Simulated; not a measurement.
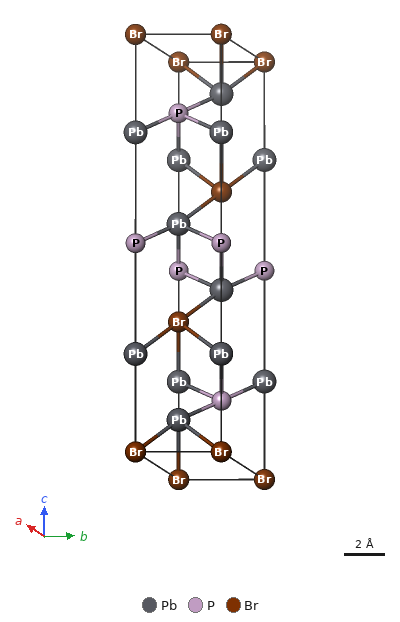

Figure 1. The structure as given in the input (ball-and-stick view of the cell 3 times as large as that of the calculation, set on its symmetry axes, seen at an oblique angle). An atom can appear more than once, as a periodic image.

# Single-point calculation of Pb2PBr

- system: Pb2PBr (R-3m, 4 atoms in the cell)
- method: DFT, PBE, plane waves, PAW, no spin polarisation

The structure derives from an entry of the Crystallography Open Database.

The input:
```yaml
crystal:
  lattice:
    - [2.1532331328, 1.2431697271, 7.5412467624]
    - [-2.1532331328, 1.2431697271, 7.5412467624]
    - [0.0, -2.4863394595, 7.5412467615]
  atoms:
    - { symbol: Pb, position: [0.2346691111, 0.2346691111, 0.2346691111] }
    - { symbol: Pb, position: [0.7653308889, 0.7653308889, 0.7653308889] }
    - { symbol: P, position: [0.5, 0.5, 0.5] }
    - { symbol: Br, position: [0.0, 0.0, 0.0] }
basis:
  ecutwfc: "300 eV"
kpoints:
  mp_grid: { grid: [9, 9, 9] }
hamiltonian:
  xc: pbe
scf:
  occupations: { method: gaussian, width: 0.05 }
output:
  forces: true
  eigenvalues: true
  stress: true
```

Run on 8 threads of Intel Xeon (Sapphire Rapids), 32 GiB of memory available, shared host.

Command:
```bash
dft run input.yaml --threads 8 --pin off --max-ram 14336MiB --backend cpu --events-out ev --progress --plain --runs-dir out
```

Log:
```
Warning: basis.ecutwfc = 300 eV is below the records' recommended 420 eV, and the density's cutoff is lower with it unless basis.ecutrho_ratio is high enough to keep the records' density cutoff: compare with a run at a higher cutoff
basis.fft_grid_basis auto: the FFT boxes are laid along the combinations [[1, 0, -1], [0, 1, -1], [0, 0, 1]] of the cell's own vectors, 4.306, 4.306 and 7.941 Å long. The dense box has 25×25×45 points. Along the cell's own vectors, as sized, it would have 45×45×45, 3.24 times as many. Of the 12 symmetry operations that the crystal satisfies within crystal.symmetry.tolerance (time reversal apart; of a slab, those that keep its plane) the dense box along the cell's own vectors carries 12, and the one as laid loses 8 of those. basis.fft_grid_basis: typed keeps the cell's own vectors: state it where this run's energies or levels are differenced outside the engine with another run's, or held beside a run that keeps those vectors.
Engine: dft, x86_64-unknown-linux-gnu
Pseudopotentials: kind: paw
Pseudopotential: Pb, paw, valence charge 14, recommended cutoff 420 eV (normal), Pb.paw
Pseudopotential: P, paw, valence charge 5, recommended cutoff 420 eV (normal), P.paw
Pseudopotential: Br, paw, valence charge 7, recommended cutoff 420 eV (normal), Br.paw
Functional definition: PBE
  parameter kappa = 0.804
  parameter beta = 0.06672455060314922
  exchange = pbe_x(kappa = kappa, mu = beta*pi^2/3)
  correlation = pbe_c(beta = beta)
Crystal: 4 atoms, lattice volume = 121.120 Å³
Basis set: ecut = 300 eV, 1425 PW (Γ), FFT grids on a1−a3, a2−a3, a3, exchange–correlation on 50×50×90 points (8 copies of the dense FFT grid, shifted against one another)
Bands: 24, of which v1, the nominal top of the filled ones, is band 20 counted from 1 (19 counted from 0)
Symmetry: 12 space group operations
Space group: R-3m (ITA 166), of the structure as read, at distance tolerance 4.9e-5 Å
k-points: 85 of 729
Non-local potential: Pb, projectors of the file, l = 0: 2, l = 1: 2, l = 2: 2, l = 3: 2
Non-local potential: P, projectors of the file, l = 0: 2, l = 1: 2, l = 2: 2
Non-local potential: Br, projectors of the file, l = 0: 2, l = 1: 2, l = 2: 2
PAW form: soft (Blöchl's): semilocal exchange-correlation on the pseudo side does not see the compensation charge
PAW one-centre angular grid: Pb, 590 points (default); XC on 64 Gauss nodes
PAW one-centre angular grid: P, 110 points (default); XC on 64 Gauss nodes
PAW one-centre angular grid: Br, 110 points (default); XC on 64 Gauss nodes
Initial density: superposition of atomic densities (neutral atoms: chi_scale 0, normalization atom), corrected by the library's trained network
Initial wavefunctions: pseudopotential atomic-orbital guess
Functional: x = pbe(κ = 0.804, μ = 0.2195149727645171), c = pbe(β = 0.06672455060314922)
SCF iter   1: F=—  HF=-27353.041594 eV  |F-HF|=—  |Δ(HF+E_count)|=         —  Δρ=2.83e-3  dr2=8.63e-3  ethr=1.77e-3  ⟨swp⟩=7.1  Hψ=10436  notcnv=0
preconditioner: auto → Resta (q_TF=auto, 2.268 Å⁻¹)  ε∞=3.4  [insulator: Δε(μ)=0.069 eV  Ē_g=13.688 eV  σ=0.050 eV  W_gap=0.66  n_scr=28 (ndim 8)  ℏωp=21.3 eV  f_vac=0.016  D(μ)=0.23/eV (n_scr^D=0)  ε∞_Penn≈3.4]
SCF iter   2: F=—  HF=-27353.037456 eV  |F-HF|=—  |Δ(HF+E_count)|=   4.14e-3  Δρ=1.48e-3  dr2=1.90e-3  ethr=2.16e-5  ⟨swp⟩=2.4  Hψ=4140  notcnv=0
SCF iter   3: F=—  HF=-27353.037551 eV  |F-HF|=—  |Δ(HF+E_count)|=   9.54e-5  Δρ=2.82e-4  dr2=1.63e-4  ethr=4.76e-6  ⟨swp⟩=2.3  Hψ=3146  notcnv=0
SCF iter   4: F=—  HF=-27353.037554 eV  |F-HF|=—  |Δ(HF+E_count)|=   3.03e-6  Δρ=1.05e-4  dr2=2.53e-5  ethr=4.07e-7  ⟨swp⟩=2.3  Hψ=2768  notcnv=0
SCF iter   5: F=—  HF=-27353.037530 eV  |F-HF|=—  |Δ(HF+E_count)|=   2.48e-5  Δρ=5.20e-5  dr2=7.03e-6  ethr=6.33e-8  ⟨swp⟩=2.1  Hψ=3739  notcnv=0
SCF iter   6: F=—  HF=-27353.037529 eV  |F-HF|=—  |Δ(HF+E_count)|=   1.79e-7  Δρ=1.68e-5  dr2=4.59e-7  ethr=1.76e-8  ⟨swp⟩=3.0  Hψ=4108  notcnv=0
SCF iter   7: F=-27353.037530 eV  HF=-27353.037530 eV  |F-HF|=1.33e-8  |Δ(HF+E_count)|=   5.03e-7  Δρ=2.92e-6  dr2=1.33e-8  ethr=2.50e-10  ⟨swp⟩=7.0  Hψ=10311  notcnv=0
SCF 1 converged in 7 iterations: F = -27353.037530 eV  dr2 = 1.33e-8
  greatest PAW one-centre occupation: 0.983 electrons in one spin orbital (limit 2), on the Pb atom at site 1 (counted from 0), in its partial waves of l = 2
```

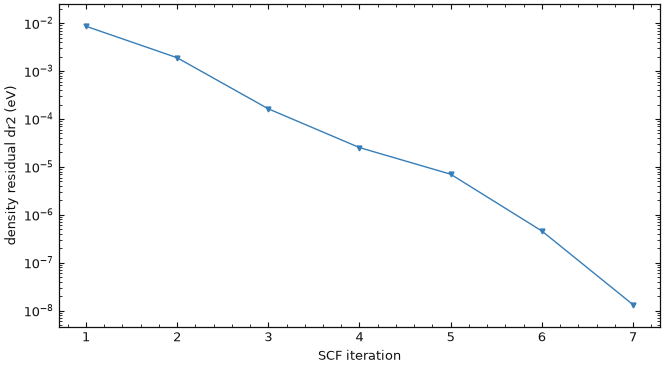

Figure 2. Convergence of the self-consistent field: density residual dr2 against the SCF iteration. The residual falls at every step.

```
SCF converged after 7 iterations
Free energy (F): -27353.037530 eV
Harris-Foulkes:  -27353.037530 eV  (|F-HF|=1.33e-8)
Internal energy: -27353.037195 eV  (E = F + TS)
E sigma→0 (E₀):  -27353.037363 eV
Entropy (-TS):   -0.000335 eV (-0.084 meV/atom)
Fermi energy:    7.529806 eV
--- Per-component energies (eV) ---
  E_band       = -163.568271
  E_kinetic    = 777.119286
  E_local      = -2753.431191  (includes V_loc(G=0)·N_el)
  E_nonlocal   = 802.015909
  E_hartree    = 1060.212332
  E_xc         = -767.191857
  E_vxc        = -428.399824  (∫ρ·V_xc dr)
  E_paw        = -23622.650128  (= ΣΔE_a)
  E_vpaw       = -681.296407  (= ΣTr[D̂ρ^β])
  E_aug_tail   = 0.000531  (compensation charges beyond the density's cutoff)
  E_ewald      = -2849.112077
  E_smearing   = -0.000335  (= −TS)
  E_closure    = -0.000000  (closes the sum)
  Σ components = -27353.037530   (vs F -27353.037530, Δ=0.00e0)
--- Forces (eV/Å), atoms counted from 1 ---
  atom   1  Pb    -0.00000000     0.00000000    -0.00420818
  atom   2  Pb     0.00000000    -0.00000000     0.00420818
  atom   3  P     -0.00000000    -0.00000000     0.00000000
  atom   4  Br    -0.00000000    -0.00000000    -0.00000000
  max |Σ_I F_I| component: 2.37e-30 eV/Å
--- Stress (GPa, compression-positive) ---
        0.010020       0.000000       0.000000
        0.000000       0.010020       0.000000
        0.000000       0.000000       0.003434
  P = ⅓ Tr σ = 0.0078 GPa (0.078 kbar)
--- Band table (eV; the first three rows and the last of 85) ---
  k-point 0: bands = ["-9.7915", "-9.7915", "-9.7822", "-9.7822", "-9.7803", "-9.7736", "-9.7611", "-9.7611", "-9.7297", "-9.7297", "-7.9325", "-4.3496", "-1.4848", "1.7302", "4.2703", "4.6423", "4.6423", "6.1184", "6.1184", "7.6095", "7.7588", "8.8566", "8.8566", "11.3345"]
  k-point 1: bands = ["-9.7995", "-9.7903", "-9.7870", "-9.7788", "-9.7722", "-9.7705", "-9.7626", "-9.7585", "-9.7327", "-9.7286", "-7.9039", "-4.2340", "-1.3938", "1.4620", "4.2049", "4.4713", "4.5912", "5.7649", "5.8981", "7.0423", "8.2594", "9.1368", "9.6444", "10.8720"]
  k-point 2: bands = ["-9.8168", "-9.7927", "-9.7910", "-9.7728", "-9.7693", "-9.7651", "-9.7601", "-9.7507", "-9.7378", "-9.7262", "-7.8313", "-3.8979", "-1.1653", "0.8351", "3.5230", "4.1996", "4.4655", "5.4699", "5.8346", "6.3077", "8.9565", "9.1814", "9.6040", "10.6218"]
  k-point 84: bands = ["-9.7978", "-9.7899", "-9.7896", "-9.7774", "-9.7715", "-9.7696", "-9.7657", "-9.7599", "-9.7322", "-9.7290", "-7.8951", "-4.3407", "-0.9875", "0.9486", "4.2367", "4.4845", "4.5599", "5.9498", "6.1878", "7.1258", "8.4582", "8.9077", "9.2566", "10.6651"]
```

Summary:

| quantity | value |
| --- | --- |
| outcome | converged |
| space group (tolerance 0.01 Å) | R-3m (166) |
| electrons treated | 40 |
| free energy | −27353.0375 eV |
| Fermi energy | 7.530 eV |
| gap on the k-point mesh | none (metallic) |
| pressure | 0.01 GPa |
| largest force (length of the vector) | 0.004 eV/Å |
| wall time | 1 s (CPU time 6.5 s) |
| peak memory | 0.54 GiB |

Remarks:

Settings chosen away from the usual ones: basis.ecutwfc set to 300 eV (from 420). These settings are looser than, or depart from, a standard set-up, so the numbers are not reference values for this system. Warnings of the run: the cutoff is below the recommended one. Spin–orbit coupling is left out, which matters for Pb.
